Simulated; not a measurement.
Run report: TaRu, geometry relaxation

System: TaRu (Pm-3m, 8 atoms in the cell).
Method: DFT PBEsol, scalar-relativistic, plane waves, PAW, no spin polarisation.

The structure derives from an entry of the Crystallography Open Database. It belongs to a series of runs on one base structure; here: 0 of 4 Ta sites taken by V, cell and atoms relaxed. Figures and captions count atoms from 1; the log counts them from 0 in places.

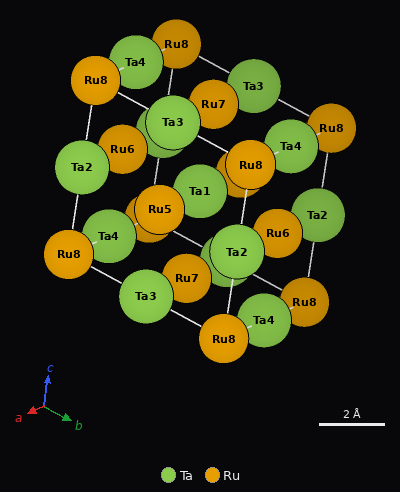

**Figure 1.** The starting structure (spheres-only view of the cell of the calculation, seen slightly off an axis; atoms are numbered from 1 in the order of the input).

**The input**
```yaml
crystal:
  lattice:
    - [-3.1398067985, 3.1398067985, 3.1398067985]
    - [3.1398067985, -3.1398067985, 3.1398067985]
    - [3.1398067985, 3.1398067985, -3.1398067985]
  atoms:
    - { symbol: Ta, position: [0.5, 0.5, 0.5] }
    - { symbol: Ta, position: [0.0, 0.0, 0.5] }
    - { symbol: Ta, position: [0.0, 0.5, 0.0] }
    - { symbol: Ta, position: [0.5, 0.0, 0.0] }
    - { symbol: Ru, position: [0.0, 0.5, 0.5] }
    - { symbol: Ru, position: [0.5, 0.0, 0.5] }
    - { symbol: Ru, position: [0.5, 0.5, 0.0] }
    - { symbol: Ru, position: [0.0, 0.0, 0.0] }
basis:
  ecutwfc: 420
kpoints:
  mp_grid: { grid: [8, 8, 8] }
hamiltonian:
  xc: pbesol
scf:
  occupations: { method: gaussian, width: 0.1 }
output:
  forces: true
  stress: true
  eigenvalues: true
  write_density: true
  write_potential: true
  elf: true
  volumetric_format: npy
relax:
  adjacent_minimum: "off"
  f_tol: 0.015
  max_steps: 60
  cell: { stress_tol: 0.15 }
```

Machine: 1 thread of Intel Xeon (Sapphire Rapids), 176 GiB of memory available, shared host.

Launch command:
```bash
dft run input.yaml --threads 1 --pin off --max-ram 2560MiB --backend cpu --events-out ev --progress --plain --runs-dir out
```

**Output**
```
Engine: dft, x86_64-unknown-linux-gnu
Pseudopotentials: kind: paw
Pseudopotential: Ta, paw, valence charge 13, recommended cutoff 420 eV (normal), Ta.paw
Pseudopotential: Ru, paw, valence charge 16, recommended cutoff 420 eV (normal), Ru.paw
Functional definition: PBEsol
  exchange = pbesol_x
  correlation = pbesol_c
Crystal: 8 atoms, lattice volume = 123.814 Å³
Basis set: ecut = 420 eV, 2491 PW (Γ), exchange–correlation on 80×80×80 points (8 copies of the dense FFT grid, shifted against one another)
Bands: 70, of which v1, the nominal top of the filled ones, is band 58 counted from 1 (57 counted from 0)
Symmetry: 192 space group operations
Space group: Pm-3m (ITA 221), of the structure as read, at distance tolerance 5.0e-5 Å
k-points: 29 of 512
Non-local potential: Ta, projectors of the file, l = 0: 3, l = 1: 2, l = 2: 2, l = 3: 1
Non-local potential: Ru, projectors of the file, l = 0: 3, l = 1: 2, l = 2: 2, l = 3: 1
PAW form: soft (Blöchl's): semilocal exchange-correlation on the pseudo side does not see the compensation charge
PAW frozen core: Ta, regenerated for the run's functional, and the local potential with it (the file was generated under x = pbe(κ = 0.804, μ = 0.2195149727645171), c = pbe(β = 0.06672455060314922))
PAW frozen core: Ru, regenerated for the run's functional, and the local potential with it (the file was generated under x = pbe(κ = 0.804, μ = 0.2195149727645171), c = pbe(β = 0.06672455060314922))
PAW one-centre angular grid: Ta, 590 points (default); XC on 64 Gauss nodes
PAW one-centre angular grid: Ru, 590 points (default); XC on 64 Gauss nodes
Initial density: superposition of atomic densities (neutral atoms: chi_scale 0, normalization atom), corrected by the library's trained network
Initial wavefunctions: pseudopotential atomic-orbital guess
Functional: x = pbesol(κ = 0.804, μ = 0.12345679012345678), c = pbesol(β = 0.046)
SCF iter   1: F=—  HF=-62494.136283 eV  |F-HF|=—  |Δ(HF+E_count)|=         —  Δρ=1.40e-2  dr2=3.61e-1  ethr=1.77e-3  ⟨swp⟩=4.7  Hψ=6544  notcnv=0
preconditioner: auto → Kerker (q_TF=auto, 2.699 Å⁻¹)  [metal: Δε(μ)=0.023 eV  Ē_g=4.748 eV  σ=0.100 eV  W_gap=0.13  n_scr=42 (ndim 8)  ℏωp=24.1 eV  f_vac=0.000  D(μ)=12.56/eV (n_scr^D=176)]
SCF iter   2: F=—  HF=-62494.104219 eV  |F-HF|=—  |Δ(HF+E_count)|=   3.21e-2  Δρ=5.25e-3  dr2=5.43e-2  ethr=3.11e-4  ⟨swp⟩=1.0  Hψ=2349  notcnv=0
SCF iter   3: F=—  HF=-62494.098860 eV  |F-HF|=—  |Δ(HF+E_count)|=   5.36e-3  Δρ=8.84e-4  dr2=3.99e-4  ethr=4.69e-5  ⟨swp⟩=2.0  Hψ=2336  notcnv=0
SCF iter   4: F=—  HF=-62494.098895 eV  |F-HF|=—  |Δ(HF+E_count)|=   3.44e-5  Δρ=7.36e-5  dr2=3.48e-6  ethr=3.44e-7  ⟨swp⟩=2.0  Hψ=3616  notcnv=0
SCF iter   5: F=—  HF=-62494.098877 eV  |F-HF|=—  |Δ(HF+E_count)|=   1.80e-5  Δρ=4.38e-5  dr2=4.14e-6  ethr=3.00e-9  ⟨swp⟩=2.0  Hψ=3711  notcnv=0
SCF iter   6: F=-62494.098876 eV  HF=-62494.098876 eV  |F-HF|=2.07e-8  |Δ(HF+E_count)|=   3.56e-7  Δρ=5.19e-6  dr2=3.07e-8  ethr=8.62e-11  ⟨swp⟩=10.7  Hψ=14308  notcnv=0
SCF 1 converged in 6 iterations: F = -62494.098876 eV  dr2 = 3.07e-8
  greatest PAW one-centre occupation: 1.000 electrons in one spin orbital (limit 2), on the Ta atom at site 3 (counted from 0), in its partial waves of l = 0
relax step   1: F+E_penalty+E_count = -62494.09887648 eV  Δ(F+E_penalty+E_count) = +0.000e0 eV  max|allowed force component| = 1.354e-28 eV/Å  Δτ_max = 0.0000 Å  P = +0.012 GPa  Ω = 123.814 Å³  (6 SCF iters, dr2 threshold 1.00e-7 eV, accepted)
Initial density: handed on by an earlier stage of this run
Initial wavefunctions: pseudopotential atomic-orbital guess (no wavefunctions were taken with the density)
iter 1 solved again at ethr=5.71e-8 eV; its pass at ethr=3.10e-3 eV (dr2=6.62e-5 eV) is discarded
SCF iter   1: F=—  HF=-62494.098880 eV  |F-HF|=—  |Δ(HF+E_count)|=         —  Δρ=5.40e-6  dr2=3.33e-8  ethr=5.71e-8  ⟨swp⟩=3.9  Hψ=12581  notcnv=0
preconditioner: auto → Kerker (q_TF=auto, 2.699 Å⁻¹)  [metal: Δε(μ)=0.004 eV  Ē_g=4.740 eV  σ=0.100 eV  W_gap=0.02  n_scr=42 (ndim 8)  ℏωp=24.1 eV  f_vac=0.000  D(μ)=13.09/eV (n_scr^D=176)]
SCF iter   2: F=—  HF=-62494.098876 eV  |F-HF|=—  |Δ(HF+E_count)|=   3.96e-6  Δρ=2.50e-6  dr2=6.20e-9  ethr=2.87e-11  ⟨swp⟩=2.9  Hψ=3243  notcnv=0
iter 3 did not close the SCF: its close was put off for the readings that it lacked (scf_convergence_deferred on its scf_iter line)
SCF iter   3: F=-62494.098876 eV  HF=-62494.098876 eV  |F-HF|=5.09e-11  |Δ(HF+E_count)|=  5.38e-10  Δρ=4.53e-7  dr2=1.35e-10  ethr=5.35e-12  ⟨swp⟩=2.2  Hψ=3222  notcnv=0
iter 4 did not close the SCF: its close was put off for the readings that it lacked (scf_convergence_deferred on its scf_iter line)
SCF iter   4: F=-62494.098876 eV  HF=-62494.098876 eV  |F-HF|=1.46e-11  |Δ(HF+E_count)|=  2.18e-11  Δρ=7.12e-8  dr2=4.99e-12  ethr=1.00e-12  ⟨swp⟩=1.1  Hψ=2032  notcnv=0
iter 5 did not close the SCF: its close was put off for the readings that it lacked (scf_convergence_deferred on its scf_iter line)
SCF iter   5: F=-62494.098876 eV  HF=-62494.098876 eV  |F-HF|=1.46e-11  |Δ(HF+E_count)|=  2.18e-11  Δρ=1.12e-8  dr2=1.05e-13  ethr=1.00e-12  ⟨swp⟩=1.0  Hψ=2030  notcnv=0
iter 6 did not close the SCF: its close was put off for the readings that it lacked (scf_convergence_deferred on its scf_iter line)
SCF iter   6: F=-62494.098876 eV  HF=-62494.098876 eV  |F-HF|=1.46e-11  |Δ(HF+E_count)|=    0.00e0  Δρ=3.63e-9  dr2=1.33e-14  ethr=1.00e-12  ⟨swp⟩=1.0  Hψ=2030  notcnv=0
SCF iter   7: F=-62494.098876 eV  HF=-62494.098876 eV  |F-HF|=0.00e0  |Δ(HF+E_count)|=  1.46e-11  Δρ=7.91e-10  dr2=6.57e-16  ethr=1.00e-12  ⟨swp⟩=2.9  Hψ=6336  notcnv=0
SCF 2 converged in 7 iterations: F = -62494.098876 eV  dr2 = 6.57e-16
relax step   2: F+E_penalty+E_count = -62494.09887650 eV  Δ(F+E_penalty+E_count) = -1.809e-8 eV  max|allowed force component| = 6.037e-29 eV/Å  Δτ_max = 0.0000 Å  P = +0.012 GPa  Ω = 123.814 Å³  stress off target by 1.24e-2 GPa  SCF on the basis re-selected at this cell (its energy is not comparable with the rows above)  (7 SCF iters)
```

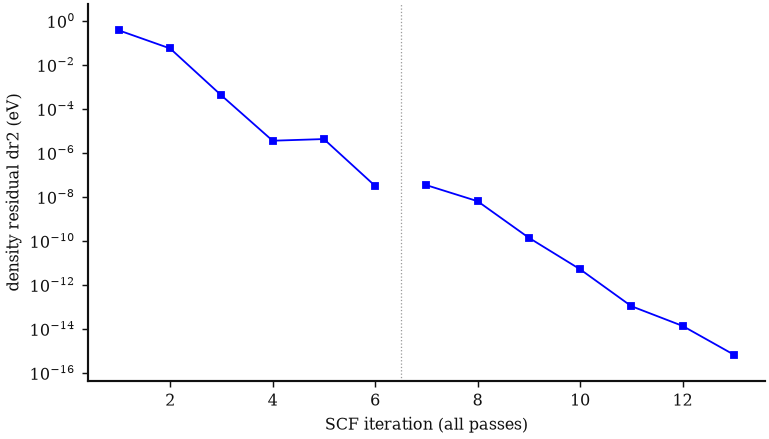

**Figure 2.** Convergence of the self-consistent field: density residual dr2 against the SCF iteration. The dotted lines part the SCF passes of the relaxation: geometry steps, rejected trials and re-solves on a re-selected basis. The passes take 6 and 7 iterations.

```
basis re-selected at this cell: Δ(F+E_penalty+E_count) = -1.809e-8 eV, ΔP = +0.000 GPa vs the last step (what re-selecting the basis moved, of the pressure what is left beyond the Pulay correction that the steps carried, after the strain that the cell walked since its last selection, with what the two solves' SCF thresholds leave and, on support functions, any second-order correction that the steps lacked; it is no measure of the basis error at this ecutwfc). This SCF's stress stands 1.24e-2 GPa from its target on what of the cell is left free (relax.cell.stress_tol is 1.50e-1 GPa) and its largest allowed force component is 6.04e-29 eV/Å (relax.f_tol is 1.50e-2 eV/Å): within both
SCF converged after 7 iterations
Free energy (F): -62494.098876 eV
Harris-Foulkes:  -62494.098876 eV  (|F-HF|=0.00e0)
Internal energy: -62494.033450 eV  (E = F + TS)
E sigma→0 (E₀):  -62494.066163 eV
Entropy (-TS):   -0.065427 eV (-8.178 meV/atom)
Fermi energy:    22.074806 eV
--- Per-component energies (eV) ---
  E_band       = -643.948405
  E_kinetic    = 3527.824564
  E_local      = -7574.808592  (includes V_loc(G=0)·N_el)
  E_nonlocal   = 1449.536390
  E_hartree    = 2539.679827
  E_xc         = -1628.673133
  E_vxc        = -1773.629268  (∫ρ·V_xc dr)
  E_paw        = -46689.080355  (= ΣΔE_a)
  E_vpaw       = -1352.230901  (= ΣTr[D̂ρ^β])
  E_aug_tail   = -0.000253  (compensation charges beyond the density's cutoff)
  E_ewald      = -14120.379667
  E_core_change = 1.867770  (= ΣΔE_core)
  E_smearing   = -0.065427  (= −TS)
  E_closure    = 0.000000  (closes the sum)
  Σ components = -62494.098876   (vs F -62494.098876, Δ=0.00e0)
--- Forces (eV/Å), atoms counted from 1 ---
  atom   1  Ta     0.00000000    -0.00000000     0.00000000
  atom   2  Ta     0.00000000    -0.00000000    -0.00000000
  atom   3  Ta     0.00000000    -0.00000000    -0.00000000
  atom   4  Ta     0.00000000    -0.00000000     0.00000000
  atom   5  Ru     0.00000000     0.00000000    -0.00000000
  atom   6  Ru     0.00000000    -0.00000000     0.00000000
  atom   7  Ru     0.00000000    -0.00000000    -0.00000000
  atom   8  Ru     0.00000000    -0.00000000     0.00000000
  max |Σ_I F_I| component: 6.56e-28 eV/Å
--- Stress (GPa, compression-positive) ---
        0.012424       0.000000       0.000000
       -0.000000       0.012424      -0.000000
       -0.000000       0.000000       0.012424
  P = ⅓ Tr σ = 0.0124 GPa (0.124 kbar)
--- Band table (eV; the first three rows and the last of 29) ---
  k-point 0: bands = ["-51.1057", "-51.0863", "-51.0863", "-51.0863", "-46.4575", "-46.4315", "-46.4315", "-46.4315", "-21.2372", "-21.2372", "-21.2372", "-21.2372", "-21.2372", "-21.2372", "-21.1126", "-21.1126", "-21.1126", "-21.0772", "-21.0772", "-21.0772", "-13.0940", "-13.0940", "-13.0940", "-13.0940", "-13.0940", "-13.0940", "-12.8133", "-12.8133", "-12.8133", "-12.7792", "-12.7792", "-12.7792", "13.0035", "15.5809", "15.5809", "15.5809", "15.8564", "15.8564", "15.8564", "15.8639", "15.8639", "17.7944", "17.7944", "17.7944", "17.7944", "17.7944", "17.7944", "19.5778", "19.5778", "19.5778", "21.6872", "21.6872", "21.6872", "22.1578", "22.1578", "22.1578", "22.6470", "22.6470", "22.6470", "22.6470", "22.6470", "22.6470", "23.0835", "23.0835", "23.7378", "23.7378", "23.7378", "26.3048", "26.3048", "26.3048"]
  k-point 1: bands = ["-51.1049", "-51.0870", "-51.0863", "-51.0863", "-46.4567", "-46.4327", "-46.4315", "-46.4315", "-21.2352", "-21.2352", "-21.2324", "-21.2304", "-21.2304", "-21.2297", "-21.1173", "-21.1146", "-21.1110", "-21.0825", "-21.0825", "-21.0782", "-13.0987", "-13.0987", "-13.0909", "-13.0848", "-13.0848", "-13.0838", "-12.8318", "-12.8245", "-12.8134", "-12.7940", "-12.7940", "-12.7819", "13.1839", "15.6560", "15.7126", "15.7126", "15.9633", "15.9655", "15.9899", "15.9899", "15.9938", "17.8406", "17.8406", "17.8457", "17.8457", "17.8534", "17.9540", "19.4994", "19.5584", "19.6971", "21.0032", "21.2208", "21.2208", "21.6493", "22.0683", "22.0683", "22.1518", "22.1518", "22.5873", "22.8719", "22.8719", "22.9493", "23.0297", "23.0877", "23.5223", "23.6768", "23.6768", "25.5942", "25.6513", "26.2196"]
  k-point 2: bands = ["-51.1025", "-51.0888", "-51.0863", "-51.0863", "-46.4544", "-46.4361", "-46.4316", "-46.4316", "-21.2303", "-21.2303", "-21.2189", "-21.2113", "-21.2113", "-21.2094", "-21.1308", "-21.1213", "-21.1064", "-21.0979", "-21.0979", "-21.0814", "-13.1102", "-13.1102", "-13.0789", "-13.0578", "-13.0578", "-13.0547", "-12.8811", "-12.8562", "-12.8348", "-12.8348", "-12.8132", "-12.7892", "13.6967", "15.7683", "16.0783", "16.0783", "16.2439", "16.2903", "16.3698", "16.3698", "16.3777", "17.9596", "17.9596", "17.9748", "17.9748", "18.0246", "18.4164", "19.2813", "19.4809", "19.9104", "19.9995", "20.3079", "20.3079", "20.6302", "21.1410", "21.1410", "22.0632", "22.0632", "22.2540", "22.6630", "22.9104", "22.9104", "23.0802", "23.1068", "23.2977", "23.5107", "23.5107", "24.2919", "24.3202", "25.2812"]
  k-point 28: bands = ["-51.0945", "-51.0945", "-51.0945", "-51.0780", "-46.4475", "-46.4475", "-46.4475", "-46.4162", "-21.2190", "-21.2190", "-21.2190", "-21.2010", "-21.2010", "-21.2010", "-21.0909", "-21.0909", "-21.0909", "-21.0909", "-21.0909", "-21.0909", "-13.1942", "-13.1942", "-13.1942", "-13.1251", "-13.1251", "-13.1251", "-12.8161", "-12.8161", "-12.8161", "-12.8161", "-12.8161", "-12.8161", "16.6871", "16.6871", "16.6871", "17.2239", "17.2239", "17.2239", "17.9779", "17.9779", "17.9779", "18.1805", "18.1805", "18.1805", "18.9682", "18.9682", "18.9682", "19.5299", "19.5299", "19.5299", "19.5956", "19.5956", "19.5956", "19.5956", "19.5956", "19.5956", "20.6133", "20.6133", "20.6133", "21.7731", "21.7731", "21.9962", "21.9962", "21.9962", "21.9962", "21.9962", "21.9962", "22.9321", "22.9321", "22.9321"]
--- Relaxed structure (1 steps of the walk, 1 accepted, 1 SCFs on fresh bases) ---
  F+E_penalty+E_count = -62494.09887650 eV   max|allowed force component| = 6.037e-29 eV/Å   (the final SCF, on the basis selected at the relaxed cell)
  cell:  # Å, volume = 123.8137 Å³
    - [-3.1398067985, 3.1398067985, 3.1398067985]
    - [3.1398067985, -3.1398067985, 3.1398067985]
    - [3.1398067985, 3.1398067985, -3.1398067985]
  atoms:
    - { symbol: Ta, position: [0.49999999999999994, 0.49999999999999994, 0.49999999999999994] }
    - { symbol: Ta, position: [0.0, 0.0, 0.49999999999999994] }
    - { symbol: Ta, position: [0.0, 0.49999999999999994, 0.0] }
    - { symbol: Ta, position: [0.49999999999999994, 0.0, 0.0] }
    - { symbol: Ru, position: [0.0, 0.49999999999999994, 0.49999999999999994] }
    - { symbol: Ru, position: [0.49999999999999994, 0.0, 0.49999999999999994] }
    - { symbol: Ru, position: [0.49999999999999994, 0.49999999999999994, 0.0] }
    - { symbol: Ru, position: [0.0, 0.0, 0.0] }
```

**Trajectory as extended XYZ (Å, eV, eV/Å), 2 frames, from step=1 to step=2**
```
8
Lattice="-3.1398 3.1398 3.1398 3.1398 -3.1398 3.1398 3.1398 3.1398 -3.1398" Properties=species:S:1:pos:R:3:forces:R:3 step=1 energy=-62494.09888 pressure_GPa=0.01
Ta    1.5699    1.5699    1.5699    0.0000   0.0000   0.0000
Ta    1.5699    1.5699   -1.5699    0.0000   0.0000   0.0000
Ta    1.5699   -1.5699    1.5699    0.0000   0.0000   0.0000
Ta   -1.5699    1.5699    1.5699    0.0000   0.0000   0.0000
Ru    3.1398    0.0000    0.0000    0.0000   0.0000   0.0000
Ru    0.0000    3.1398    0.0000    0.0000   0.0000   0.0000
Ru    0.0000    0.0000    3.1398    0.0000   0.0000   0.0000
Ru    0.0000    0.0000    0.0000    0.0000   0.0000   0.0000
8
Lattice="-3.1398 3.1398 3.1398 3.1398 -3.1398 3.1398 3.1398 3.1398 -3.1398" Properties=species:S:1:pos:R:3:forces:R:3 step=2 energy=-62494.09888 pressure_GPa=0.01
Ta    1.5699    1.5699    1.5699    0.0000   0.0000   0.0000
Ta    1.5699    1.5699   -1.5699    0.0000   0.0000   0.0000
Ta    1.5699   -1.5699    1.5699    0.0000   0.0000   0.0000
Ta   -1.5699    1.5699    1.5699    0.0000   0.0000   0.0000
Ru    3.1398    0.0000    0.0000    0.0000   0.0000   0.0000
Ru    0.0000    3.1398    0.0000    0.0000   0.0000   0.0000
Ru    0.0000    0.0000    3.1398    0.0000   0.0000   0.0000
Ru    0.0000    0.0000    0.0000    0.0000   0.0000   0.0000
```

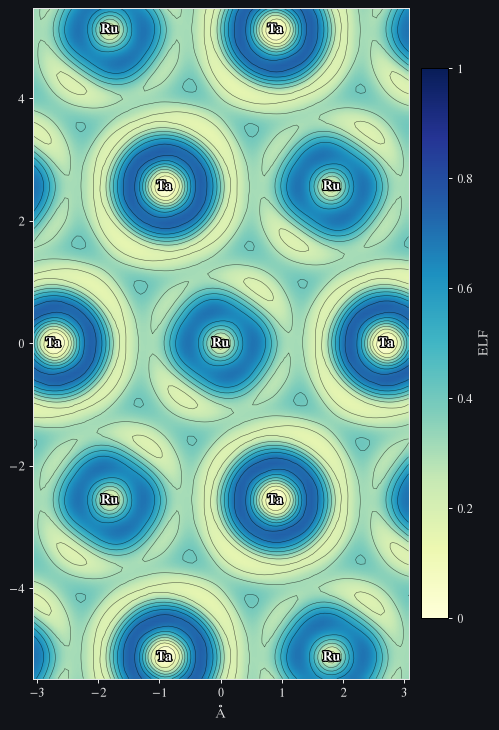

**Figure 3.** ELF on the (001) plane of the calculation cell. The section cuts through Ta and Ru sites. Ta–Ru (2.72 Å): the ELF is about 0.30 at the midpoint (no shared electron pair). The strong features right at Ta and Ru lie inside the PAW spheres (semicore, d or f shells) and say nothing about bonding. The fields are those of the smooth PAW valence density.

**Key numbers**

- outcome: converged
- space group (tolerance 0.01 Å): Pm-3m (221)
- electrons treated: 116
- free energy: −62494.0989 eV
- Fermi energy: 22.075 eV
- gap on the k-point mesh: none (metallic)
- pressure: 0.01 GPa
- final volume: 123.81 Å³
- largest force (length of the vector) at the end: under 0.001 eV/Å
- final cell: a = 5.438 Å, b = 5.438 Å, c = 5.438 Å, α = 109.47°, β = 109.47°, γ = 109.47°
- wall time: 36 s
- peak memory: 0.56 GiB

**Notes**

Spin–orbit coupling is left out, which matters for Ta.
